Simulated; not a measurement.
# Atoms in ZrAs

ZrAs (space group P6₃/mmc, No. 194); a = 3.831 Å and c = 12.948 Å. Cell and atoms were relaxed with PBE.

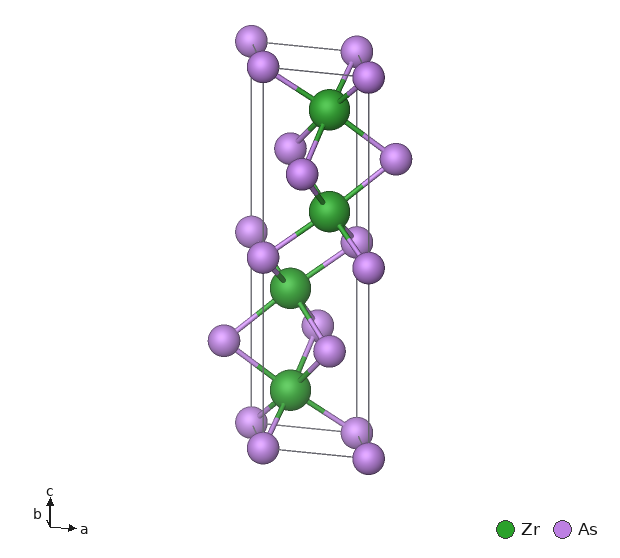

The frame is the conventional cell. Atoms beyond the cell are drawn where they complete the neighbours of those inside.

Around each Zr lie six As, at the corners of an octahedron, three at 2.68 Å and three at 2.81 Å. The ZrAs₆ octahedra share faces, edges and corners with one another. Each As is bound to six Zr. Taken together, the bonds run through the whole crystal in three dimensions.

The conventional cell holds 4 formula units in 164.6 Å³, which makes a density of 6.71 g/cm³. The structure is taken as given: this run doesn't tell whether it is the form that the compound takes at room conditions.

Cost of the run (cell relaxation, PBE, ZrAs, 8 atoms, k-mesh 12×12×3, cutoff 420 eV): 29 s of wall time on 1 thread of AMD EPYC 9R45 (Zen 5), shared host.
